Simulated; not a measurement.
**Single-point calculation, with input and output: CaMg**

The run: single-point calculation of CaMg (P4/mmm, 2 atoms in the cell). Method and program: DFT PBEsol, scalar-relativistic, plane waves, PAW, no spin polarisation.

The structure derives from a Materials Project entry. Figures and captions count atoms from 1; the log counts them from 0 in places.

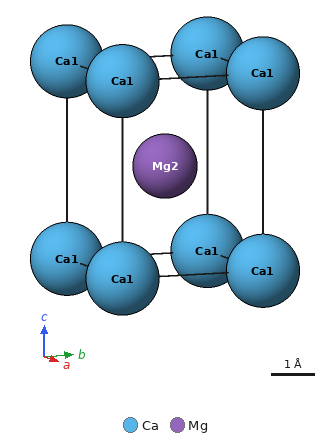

*The input geometry (spheres-only view of the cell of the calculation, seen slightly off an axis; atoms are numbered from 1 in the order of the input).*

Key numbers

- outcome: converged
- space group (tolerance 0.01 Å): P4/mmm (123)
- electrons treated: 20
- free energy: −3705.9096 eV
- Fermi energy: 5.494 eV
- gap on the k-point mesh: none (metallic)
- pressure: 0.13 GPa
- largest force (length of the vector): under 0.001 eV/Å
- hardware: 1 thread of AMD EPYC (Zen 5), 64 GiB of memory available, shared host
- wall time: 5.1 s
- peak memory: 0.56 GiB

Input
```yaml
crystal:
  lattice:
    - [3.5763126079, 0.0, 0.0]
    - [0.0, 3.5763126079, 0.0]
    - [0.0, 0.0, 4.7232360612]
  atoms:
    - { symbol: Ca, position: [0.0, 0.0, 0.0] }
    - { symbol: Mg, position: [0.5, 0.5, 0.5] }
basis:
  ecutwfc: 520.0
kpoints:
  mp_grid: { grid: [12, 12, 12] }
hamiltonian:
  xc: pbesol
scf:
  occupations: { method: gaussian, width: 0.15 }
output:
  forces: true
  stress: true
  eigenvalues: true
```

Launch command:
```bash
dft run input.yaml --threads 1 --pin off --max-ram 2048MiB --backend cpu --events-out ev --progress --plain --runs-dir out
```

The program's output
```
Engine: dft, x86_64-unknown-linux-gnu
Pseudopotentials: kind: paw
Pseudopotential: Ca, paw, valence charge 10, recommended cutoff 420 eV (normal), Ca.paw
Pseudopotential: Mg, paw, valence charge 10, recommended cutoff 420 eV (normal), Mg.paw
Functional definition: PBEsol
  exchange = pbesol_x
  correlation = pbesol_c
Crystal: 2 atoms, lattice volume = 60.410 Å³
Basis set: ecut = 520 eV, 1617 PW (Γ), exchange–correlation on 54×54×72 points (8 copies of the dense FFT grid, shifted against one another)
Bands: 14, of which v1, the nominal top of the filled ones, is band 10 counted from 1 (9 counted from 0)
Symmetry: 16 space group operations
Space group: P4/mmm (ITA 123), of the structure as read, at distance tolerance 3.9e-5 Å
k-points: 196 of 1728
Non-local potential: Ca, projectors of the file, l = 0: 3, l = 1: 2, l = 2: 2
Non-local potential: Mg, projectors of the file, l = 0: 3, l = 1: 2, l = 2: 1
PAW form: soft (Blöchl's): semilocal exchange-correlation on the pseudo side does not see the compensation charge
PAW frozen core: Ca, regenerated for the run's functional, and the local potential with it (the file was generated under x = pbe(κ = 0.804, μ = 0.2195149727645171), c = pbe(β = 0.06672455060314922))
PAW frozen core: Mg, regenerated for the run's functional, and the local potential with it (the file was generated under x = pbe(κ = 0.804, μ = 0.2195149727645171), c = pbe(β = 0.06672455060314922))
PAW one-centre angular grid: Ca, 110 points (default); XC on 64 Gauss nodes
PAW one-centre angular grid: Mg, 110 points (default); XC on 64 Gauss nodes
Initial density: superposition of atomic densities (neutral atoms: chi_scale 0, normalization atom), corrected by the library's trained network
Initial wavefunctions: pseudopotential atomic-orbital guess
Functional: x = pbesol(κ = 0.804, μ = 0.12345679012345678), c = pbesol(β = 0.046)
SCF iter   1: F=—  HF=-3705.911051 eV  |F-HF|=—  |Δ(HF+E_count)|=         —  Δρ=2.39e-3  dr2=4.58e-3  ethr=1.77e-3  ⟨swp⟩=6.5  Hψ=17486  notcnv=0
preconditioner: auto → Kerker (q_TF=auto, 2.269 Å⁻¹)  [metal: Δε(μ)=0.019 eV  Ē_g=3.983 eV  σ=0.150 eV  W_gap=0.07  n_scr=14 (ndim 8)  ℏωp=9.6 eV  f_vac=0.000  D(μ)=1.79/eV (n_scr^D=14)]
SCF iter   2: F=—  HF=-3705.909970 eV  |F-HF|=—  |Δ(HF+E_count)|=   1.08e-3  Δρ=1.18e-3  dr2=1.18e-3  ethr=2.29e-5  ⟨swp⟩=1.3  Hψ=4450  notcnv=0
SCF iter   3: F=—  HF=-3705.909647 eV  |F-HF|=—  |Δ(HF+E_count)|=   3.23e-4  Δρ=3.42e-4  dr2=1.28e-4  ethr=5.92e-6  ⟨swp⟩=2.5  Hψ=4687  notcnv=0
SCF iter   4: F=—  HF=-3705.909622 eV  |F-HF|=—  |Δ(HF+E_count)|=   2.52e-5  Δρ=1.19e-4  dr2=7.58e-6  ethr=6.38e-7  ⟨swp⟩=2.0  Hψ=4614  notcnv=0
SCF iter   5: F=—  HF=-3705.909648 eV  |F-HF|=—  |Δ(HF+E_count)|=   2.67e-5  Δρ=3.69e-5  dr2=9.96e-7  ethr=3.79e-8  ⟨swp⟩=2.0  Hψ=4710  notcnv=0
SCF iter   6: F=-3705.909648 eV  HF=-3705.909648 eV  |F-HF|=4.52e-8  |Δ(HF+E_count)|=   2.80e-7  Δρ=7.46e-6  dr2=7.65e-8  ethr=5.00e-10  ⟨swp⟩=3.0  Hψ=11196  notcnv=0
the search or the solves at the SCF's close seem to have found levels that the self-consistency loop had missed (the run counts 1). By its estimate they hold under 1e-12 electrons; where the run keeps them, the occupations were computed again with them
SCF 1 converged in 6 iterations: F = -3705.909648 eV  dr2 = 7.65e-8
  greatest PAW one-centre occupation: 1.000 electrons in one spin orbital (limit 2), on the Mg atom at site 1 (counted from 0), in its partial waves of l = 0
SCF converged after 6 iterations
Free energy (F): -3705.909648 eV
Harris-Foulkes:  -3705.909648 eV  (|F-HF|=4.52e-8)
Internal energy: -3705.889370 eV  (E = F + TS)
E sigma→0 (E₀):  -3705.899509 eV
Entropy (-TS):   -0.020278 eV (-10.139 meV/atom)
Fermi energy:    5.493851 eV
--- Per-component energies (eV) ---
  E_band       = -519.893791
  E_kinetic    = 351.352704
  E_local      = -2469.498390  (includes V_loc(G=0)·N_el)
  E_nonlocal   = 161.363763
  E_hartree    = 867.076141
  E_xc         = -162.707455
  E_vxc        = -205.124992  (∫ρ·V_xc dr)
  E_paw        = -1118.252821  (= ΣΔE_a)
  E_vpaw       = -92.140575  (= ΣTr[D̂ρ^β])
  E_aug_tail   = -0.000005  (compensation charges beyond the density's cutoff)
  E_ewald      = -1335.400962
  E_core_change = 0.177657  (= ΣΔE_core)
  E_smearing   = -0.020278  (= −TS)
  E_closure    = -0.000000  (closes the sum)
  Σ components = -3705.909648   (vs F -3705.909648, Δ=0.00e0)
--- Forces (eV/Å), atoms counted from 1 ---
  atom   1  Ca    -0.00000000    -0.00000000    -0.00000000
  atom   2  Mg     0.00000000    -0.00000000    -0.00000000
  max |Σ_I F_I| component: 8.49e-29 eV/Å
--- Stress (GPa, compression-positive) ---
        0.668523      -0.000000       0.000000
       -0.000000       0.668523       0.000000
        0.000000       0.000000      -0.960450
  P = ⅓ Tr σ = 0.1255 GPa (1.255 kbar)
--- Band table (eV; the first three rows and the last of 196) ---
  k-point 0: bands = ["-69.9800", "-36.9219", "-36.9219", "-36.9192", "-35.8061", "-16.8971", "-16.8144", "-16.8144", "0.2535", "5.7564", "6.7248", "6.7724", "9.3029", "9.3029"]
  k-point 1: bands = ["-69.9800", "-36.9219", "-36.9219", "-36.9192", "-35.8061", "-16.8980", "-16.8143", "-16.8143", "0.3044", "5.4012", "6.7394", "7.0572", "9.2457", "9.2457"]
  k-point 2: bands = ["-69.9800", "-36.9219", "-36.9219", "-36.9193", "-35.8060", "-16.9004", "-16.8142", "-16.8142", "0.4558", "4.7541", "6.7804", "7.5076", "9.1086", "9.1086"]
  k-point 195: bands = ["-69.9797", "-36.9258", "-36.9258", "-36.9186", "-35.7755", "-16.9771", "-16.9771", "-16.8653", "5.1160", "5.3962", "5.3962", "7.3075", "8.3240", "8.5390"]
```
